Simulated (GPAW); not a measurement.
**RbBr (Pm-3m): G0W0 on several meshes in GPAW**

Aim: the GW shift of RbBr (Pm-3m) against the k mesh.

Main program and level: GPAW 26.7.0; LDA and many-body steps on it, plane waves.

**1. The structure**

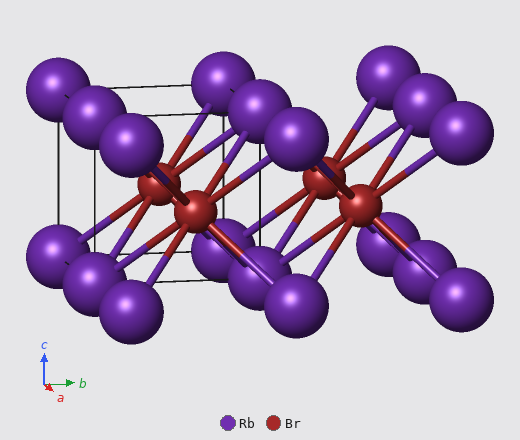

Start, viewed slightly off an axis; rubidium purple, bromine red. 2×2×1 cells are drawn. Some periodic images of atoms are drawn too.

As a file:

```xyz
2
Lattice="4.1261 0.0000 0.0000 0.0000 4.1261 0.0000 0.0000 0.0000 4.1261" Properties=species:S:1:pos:R:3 pbc="T T T"
Rb    0.0000    0.0000    0.0000
Br    2.0630    2.0630    2.0630
```

The cell and positions are those that the Materials Project relaxed with its own functionals (PBE, PBE+U or r2SCAN), kept fixed. This is not the form that RbBr usually takes at ambient conditions.

**2. Empty states on the mesh, 4×4×4 mesh, 461 bands**

This step: GPAW 26.7.0; DFT, LDA, plane waves, PAW.

The sums over transitions need many empty states on a uniform mesh; this step solves for them.

File run.py:

```python
import json
import numpy as np
from gpaw.mpi import world
from gpaw import GPAW

calc = GPAW('gs.gpw').fixed_density(kpts={'size': (4, 4, 4), 'gamma': True},
    parallel={'domain': 1, 'band': 1},
    txt='nscf.txt')
calc.diagonalize_full_hamiltonian(nbands=461)
calc.write('full.gpw', mode='all')
res = {}
kpts = calc.get_ibz_k_points()
res['kpts'] = kpts
res['eigenvalues'] = [calc.get_eigenvalues(kpt=k) for k in range(len(kpts))]
res['n_electrons'] = calc.get_number_of_electrons()

if world.rank == 0:
    with open('result.json', 'w') as f:
        json.dump(res, f, default=lambda x: x.tolist())
```

The run is started by

```
$ mpirun -n 4 gpaw python run.py
```

Numbers of over 12 decimals in the logs are rounded to 6 here.

The log of the run:

```text
Diagonalizing LCAO Hamiltonian
Converting LCAO to pw mode
convergence criteria:
- Maximum integral of absolute [eigenst]ate change: 4e-08 eV^2 / valence electron
maximum number of iterations: 100

SCF iterations
|iter     |     time |      energy | eigst |  dens |
|iter:   1|  |             | +1.37 |       |
|iter:   2|  |             | +0.20 |       |
|iter:   3|  |             | -0.89 |       |
[...]
|iter:   8|  |             | -6.37 |       |
|iter:   9|  |             | -7.27 |       |
|iter:  10|  |             | -7.76c|       |
SCF steps: 10
  __  _  _
 | _ |_)|_||  |
 |__||  | ||/\| - 26.7.0

Input parameters:
  mode=PW(ecut=450.000000),
  convergence={'density': 1e-06, 'bands': -3},
  gpts=array([21, 21, 21]),
  kpts=MonkhorstPack(size=(4, 4, 4), gamma=True),
  maxiter=100,
  nbands=15,
  occupations=Occupations(name='fermi-dirac', width=0.001, fixmagmom=False),
  parallel={'domain': 1, 'band': 1},
  xc=XC(name='LDA')
Matrix size: 1514x1514
# Writing to full.gpw (mode='all')
  [... matrices ...]

timing:  # [seconds]
  Total: 12.744  # ━━━━━━━━━━━━━━━━━━━━━━━━━━━━━━━━━━━━━━━━━━━━━━━━━━━━━━━━━━
```

Run time: 17 s. Hardware: 4 MPI ranks of Arm Neoverse V1, shared host; peak memory 1.4 GiB.

Numbers from this step:

* gap: 3.678 eV
* k of the valence top: 0.5, 0.5, 0
* k of the conduction bottom: 0, 0, 0
* least direct gap: 3.837 eV
* k points computed: 10
* lowest point of the top converged band, above the valence top: 189.7597 eV

On this mesh the gap is 3.678 eV.

**3. 4×4×4**

Now the one-shot GW correction: screening in the RPA, then the self-energy of the levels asked for.

This step: G0W0 on LDA, plane waves, PAW.

File run.py:

```python
import json
import numpy as np
from gpaw.mpi import world
from gpaw.response.g0w0 import G0W0

gw = G0W0('full.gpw',
    filename='gw',
    kpts=[0, 7],
    bands=(6, 10),
    ecut=60,
    nbands=74,
    integrate_gamma='WS',
    ppa=True)
gw.calculate()
res = {mode: {k: v for k, v in r.items() if k != 'sigma_eskwn'}
       for mode, r in gw.all_results.items()}

if world.rank == 0:
    with open('result.json', 'w') as f:
        json.dump(res, f, default=lambda x: x.tolist())
```

The run is started by

```
$ mpirun -n 4 gpaw python run.py
```

The log of the run:

```text
Using integrator: PointIntegrator
FrequencyGridDescriptor(from 0.000+0.000j to 0.000+27.211j eV, 2 points)
Nonperiodic BCs:  [False False False]
Using integrator: PointIntegrator
FrequencyGridDescriptor(from 0.000+0.000j to 0.000+27.211j eV, 2 points)
Nonperiodic BCs:  [False False False]
  ___  _ _ _
 |   || | | |
 | | || | | |
 |__ ||_____|
 |___|

BZ k-points: Symmetries present (total): 48

  [... matrices ...]
64 k-points: 4 x 4 x 4 Monkhorst-Pack grid + [1/8,1/8,1/8]
10 k-points in the irreducible part of the Brillouin zone
       k-points in crystal coordinates                weights
   0:     0.00000000    0.00000000    0.00000000          1/64
   1:     0.25000000    0.00000000    0.00000000          6/64
   2:     0.25000000    0.25000000    0.00000000         12/64
   3:     0.25000000    0.25000000    0.25000000          8/64
   4:     0.50000000    0.00000000    0.00000000          3/64
   5:     0.50000000    0.25000000    0.00000000         12/64
   6:     0.50000000    0.25000000    0.25000000         12/64
   7:     0.50000000    0.50000000    0.00000000          3/64
   8:     0.50000000    0.50000000    0.25000000          6/64
   9:     0.50000000    0.50000000    0.50000000          1/64

Distributing spins, k-points and bands (1 x 2 x 4) over 4 processes
Number of blocks: 1

Quasi particle states:
k-points (IBZ indices): [0, 7]
Band range: (6, 10)
  [... matrices ...]
Computational parameters:
Plane wave cut-off: 60 eV
Number of bands: 74
Coulomb cutoff: None
Broadening: 0.1 eV

fxc modes: GW
Kernel: RPA
Using Godby-Needs plasmon-pole approximation:
  Fitting energy: i*E0, E0 = 1.000 Hartree
Summing all q:

Calculating screened Coulomb potential
No Coulomb truncation
FrequencyGridDescriptor(from 0.000+0.000j to 0.000+27.211j eV, 2 points)
Removing empty qpoint cache files...

Calculating chi0 body with:
    Ground state adapter containing:
    Number of spins: 1
    Number of kpoints: 64
    Number of irreducible kpoints: 10
    Number of completely occupied states: 8
    Number of partially occupied states: 8
    Occupied states memory: 1.130493 M / cpu

    Linear response parametrization:
    q_c: [0.0, 0.0, 0.0]
    Number of frequency points: 2
    Planewave cutoff: 60.0
    Number of bands: 74
    Number of planewaves: 81
    Broadening (eta): 1e-06
    comm.size: 4
    kncomm.size: 4
    blockcomm.size: 1

    Memory estimate of potentially large arrays:
        chi0_wGG: 0.200226 M / cpu
Integrating chi0 body.

Symmetries of q_c:
    Direct symmetries (Uq -> q): 48
    Indirect symmetries (TUq -> q): 0
In total 48 allowed symmetries.

  [... matrices ...]
10 groups of equivalent kpoints. 84.375% reduction.

Integral kind: response function
Integrating chi0 head and wings.

Symmetries of q_c:
    Direct symmetries (Uq -> q): 48
    Indirect symmetries (TUq -> q): 0
In total 48 allowed symmetries.

  [... matrices ...]
10 groups of equivalent kpoints. 84.375% reduction.

Integral kind: response function wings

Calculating chi0 body with:
    Ground state adapter containing:
    Number of spins: 1
    Number of kpoints: 64
    Number of irreducible kpoints: 10
    Number of completely occupied states: 8
    Number of partially occupied states: 8
    Occupied states memory: 1.130493 M / cpu

    Linear response parametrization:
[... the further q-points ...]

Results:
f:      Occupation numbers
eps:     KS-eigenvalues [eV]
vxc:     KS vxc [eV]
exx:     Exact exchange [eV]
sigma:   Self-energies [eV]
dsigma:  Self-energy derivatives
Z:       Renormalization factors
qp:      QP-energies [eV]

k-point 0 (0): (0.000, 0.000, 0.000)                GW
band       f     eps     vxc     exx   sigma  dsigma       Z      qp
                                                                   GW
   6   1.000   0.793 -15.922 -19.452   2.183  -0.225   0.817  -0.307
   7   1.000   0.793 -15.922 -19.452   2.183  -0.225   0.817  -0.307
   8   0.000   4.630  -9.734  -5.298  -3.047  -0.158   0.864   5.830
   9   0.000   6.270  -8.355  -3.809  -3.039  -0.158   0.864   7.572

k-point 1 (7): (0.500, 0.500, 0.000)                GW
band       f     eps     vxc     exx   sigma  dsigma       Z      qp
                                                                   GW
   6   1.000  -0.127 -14.884 -18.740   2.300  -0.237   0.808  -1.385
   7   1.000   0.952 -16.061 -19.559   2.176  -0.224   0.817  -0.128
   8   0.000   5.945  -8.598  -4.060  -3.089  -0.156   0.865   7.199
   9   0.000   6.911  -9.490  -4.752  -3.072  -0.161   0.861   8.347
```

Wall time 17 s (4 MPI ranks); peak memory 1 GiB; 69 s of CPU time.

Numbers from this step:

- G0W0 gap on the points computed: 5.958 eV
- least direct G0W0 gap on the computed points: 6.137 eV
- Z at the valence top: 0.8170
- Z at the conduction bottom: 0.8636
- starting gap on the mesh: 3.678 eV
- k of the valence top: 0.5, 0.5, 0
- k of the conduction bottom: 0, 0, 0

The gap on the mesh goes from 3.68 eV to 5.96 eV, a correction of +2.28 eV.

**4. Empty states on the mesh, 6×6×6 mesh, 84 bands**

This step: DFT, LDA, plane waves, PAW.

File run.py:

```python
import json
import numpy as np
from gpaw.mpi import world
from gpaw import GPAW

calc = GPAW('gs.gpw').fixed_density(kpts={'size': (6, 6, 6), 'gamma': True},
    nbands=98,
    convergence={'bands': 84},
    txt='nscf.txt')
calc.write('full.gpw', mode='all')
res = {}
kpts = calc.get_ibz_k_points()
res['kpts'] = kpts
res['eigenvalues'] = [calc.get_eigenvalues(kpt=k) for k in range(len(kpts))]
res['n_electrons'] = calc.get_number_of_electrons()

if world.rank == 0:
    with open('result.json', 'w') as f:
        json.dump(res, f, default=lambda x: x.tolist())
```

The run is started by

```
$ mpirun -n 4 gpaw python run.py
```

The log of the run:

```text
Diagonalizing LCAO Hamiltonian
Converting LCAO to pw mode
convergence criteria:
- Maximum integral of absolute [eigenst]ate change: 4e-08 eV^2 / valence electron
maximum number of iterations: 100

SCF iterations
|iter     |     time |      energy | eigst |  dens |
|iter:   1|  |             | +4.14 |       |
|iter:   2|  |             | +2.92 |       |
|iter:   3|  |             | +1.75 |       |
[...]
|iter:  10|  |             | -6.24 |       |
|iter:  11|  |             | -6.97 |       |
|iter:  12|  |             | -7.49c|       |
SCF steps: 12
  __  _  _
 | _ |_)|_||  |
 |__||  | ||/\| - 26.7.0

Input parameters:
  mode=PW(ecut=450.000000),
  convergence={'bands': 84},
  gpts=array([21, 21, 21]),
  kpts=MonkhorstPack(size=(6, 6, 6), gamma=True),
  maxiter=100,
  nbands=98,
  occupations=Occupations(name='fermi-dirac', width=0.001, fixmagmom=False),
  parallel={},
  xc=XC(name='LDA')
# Writing to full.gpw (mode='all')
  [... matrices ...]

timing:  # [seconds]
  Total: 0.041  # ━━━━━━━━━━━━━━━━━━━━━━━━━━━━━━━━━━━━━━━━━━━━━━━━━━━━━━━━━━━
```

Wall time 19 s (4 MPI ranks); peak memory 0.69 GiB; 78 s of CPU time.

Numbers from this step:

```yaml
gap: 3.678 eV
k_of_the_valence_top: 0.5, 0.5, 0
k_of_the_conduction_bottom: 0, 0, 0
least_direct_gap: 3.837 eV
k_points_computed: 20
lowest_point_of_the_top_converged_band_above_the_valence_top: 55.3186 eV
```

On this mesh the gap is 3.678 eV.

**5. 6×6×6**

This step: G0W0 on LDA, plane waves, PAW.

File run.py:

```python
import json
import numpy as np
from gpaw.mpi import world
from gpaw.response.g0w0 import G0W0

gw = G0W0('full.gpw',
    filename='gw',
    kpts=[0, 16],
    bands=(6, 10),
    ecut=60,
    nbands=74,
    integrate_gamma='WS',
    ppa=True)
gw.calculate()
res = {mode: {k: v for k, v in r.items() if k != 'sigma_eskwn'}
       for mode, r in gw.all_results.items()}

if world.rank == 0:
    with open('result.json', 'w') as f:
        json.dump(res, f, default=lambda x: x.tolist())
```

The run is started by

```
$ mpirun -n 4 gpaw python run.py
```

The log of the run:

```text
Using integrator: PointIntegrator
FrequencyGridDescriptor(from 0.000+0.000j to 0.000+27.211j eV, 2 points)
Nonperiodic BCs:  [False False False]
Using integrator: PointIntegrator
FrequencyGridDescriptor(from 0.000+0.000j to 0.000+27.211j eV, 2 points)
Nonperiodic BCs:  [False False False]
  ___  _ _ _
 |   || | | |
 | | || | | |
 |__ ||_____|
 |___|

BZ k-points: Symmetries present (total): 48

  [... matrices ...]
216 k-points: 6 x 6 x 6 Monkhorst-Pack grid + [1/12,1/12,1/12]
20 k-points in the irreducible part of the Brillouin zone
       k-points in crystal coordinates                weights
   0:     0.00000000    0.00000000    0.00000000          1/216
   1:     0.16666667    0.00000000    0.00000000          6/216
   2:     0.16666667    0.16666667    0.00000000         12/216
[...]
9:     0.33333333    0.33333333    0.33333333          8/216
          ...
  19:     0.50000000    0.50000000    0.50000000          1/216

Distributing spins, k-points and bands (1 x 2 x 4) over 4 processes
Number of blocks: 1

Quasi particle states:
k-points (IBZ indices): [0, 16]
Band range: (6, 10)
  [... matrices ...]
Computational parameters:
Plane wave cut-off: 60 eV
Number of bands: 74
Coulomb cutoff: None
Broadening: 0.1 eV

fxc modes: GW
Kernel: RPA
Using Godby-Needs plasmon-pole approximation:
  Fitting energy: i*E0, E0 = 1.000 Hartree
Summing all q:

Calculating screened Coulomb potential
No Coulomb truncation
FrequencyGridDescriptor(from 0.000+0.000j to 0.000+27.211j eV, 2 points)
Removing empty qpoint cache files...

Calculating chi0 body with:
    Ground state adapter containing:
    Number of spins: 1
    Number of kpoints: 216
    Number of irreducible kpoints: 20
    Number of completely occupied states: 8
[...]
q_c: [1.3877787807814457e-17, 1.3877787807814457e-17, 1.3877787807814457e-17]
    Number of frequency points: 2
    Planewave cutoff: 60.0
    Number of bands: 74
    Number of planewaves: 81
    Broadening (eta): 1e-06
    comm.size: 4
    kncomm.size: 4
    blockcomm.size: 1

    Memory estimate of potentially large arrays:
        chi0_wGG: 0.200226 M / cpu
Integrating chi0 body.

Symmetries of q_c:
    Direct symmetries (Uq -> q): 48
    Indirect symmetries (TUq -> q): 0
In total 48 allowed symmetries.

  [... matrices ...]
20 groups of equivalent kpoints. 90.740741% reduction.

Integral kind: response function
Integrating chi0 head and wings.

Symmetries of q_c:
    Direct symmetries (Uq -> q): 48
    Indirect symmetries (TUq -> q): 0
In total 48 allowed symmetries.

  [... matrices ...]
20 groups of equivalent kpoints. 90.740741% reduction.

Integral kind: response function wings

Calculating chi0 body with:
    Ground state adapter containing:
    Number of spins: 1
    Number of kpoints: 216
    Number of irreducible kpoints: 20
    Number of completely occupied states: 8
    Number of partially occupied states: 8
[... the further q-points ...]

Results:
f:      Occupation numbers
eps:     KS-eigenvalues [eV]
vxc:     KS vxc [eV]
exx:     Exact exchange [eV]
sigma:   Self-energies [eV]
dsigma:  Self-energy derivatives
Z:       Renormalization factors
qp:      QP-energies [eV]

k-point 0 (0): (0.000, 0.000, 0.000)                GW
band       f     eps     vxc     exx   sigma  dsigma       Z      qp
                                                                   GW
   6   1.000   0.793 -15.922 -19.432   2.176  -0.227   0.815  -0.295
   7   1.000   0.793 -15.922 -19.432   2.176  -0.227   0.815  -0.295
   8   0.000   4.630  -9.734  -5.328  -3.025  -0.157   0.864   5.823
[...]
k-point 1 (16): (0.500, 0.500, 0.000)                GW
band       f     eps     vxc     exx   sigma  dsigma       Z      qp
                                                                   GW
[...]
8   0.000   5.945  -8.598  -4.063  -3.084  -0.156   0.865   7.201
   9   0.000   6.911  -9.490  -4.761  -3.064  -0.160   0.862   8.346
```

Run time: 68 s. Hardware: 4 MPI ranks; peak memory 1.3 GiB.

Numbers from this step:

* G0W0 gap on the points computed: 5.940 eV
* least direct G0W0 gap on the computed points: 6.118 eV
* Z at the valence top: 0.8155
* Z at the conduction bottom: 0.8639
* starting gap on the mesh: 3.678 eV
* k of the valence top: 0.5, 0.5, 0
* k of the conduction bottom: 0, 0, 0

Against G0W0 in GPAW (4×4×4 mesh, 74 bands, screening to 60 eV, Godby-Needs plasmon pole), the gap moves by −0.018 eV.

**6. Side by side**

Times are wall times on 4 MPI ranks of Arm Neoverse V1, shared host, good to a factor of about two.

```csv
run,mesh,bands,screening cutoff (eV),DFT gap (eV),gap on the mesh (eV),direct (eV),time
4×4×4,4×4×4,74,60,3.678,5.958,6.137,17 s
6×6×6,6×6×6,74,60,3.678,5.940,6.118,68 s
```

**7. Summary of results**

| Property | Result |
| --- | --- |
| 4×4×4 | 5.958 eV |
| 6×6×6 | 5.940 eV |
| known limits | not at the basis limit; no spin-orbit coupling; coarse k mesh |

6×6×6: −0.018 eV against 4×4×4. Bands and cutoff are finite, so the gap is not at the basis limit. The miss can reach some tenths of an eV and take either sign; the mesh is an error of its own. These stock PAW sets were not made for GW; the filled d or f shell of Br lies in the frozen core, which bears on start and correction. In the G0W0 runs levels were corrected at 2 k points alone, so a gap called «on the mesh» is the least over those, and an edge elsewhere would be missed. The 4×4×4 mesh is coarse for this cell, which bears on the long-range parts of exchange and screening. The many-body steps are scalar-relativistic: spin-orbit coupling is not in them.

[Paths, hosts, dates, memory and timing lines, banners, echoed tables and standing remarks are left out of the program output.]

[Logs are printed without paths, hosts, clocks, repeated set-up lines and the standing remarks that a program may print on its own settings, such as how far it seeks lower states.]

[Runs of the session that timed out or met a known fault of the program may be left out.]

[Hosts, paths, dates, database ids (printed as entryN), source tags and the programs' standing remarks are cut or masked in the printed files.]
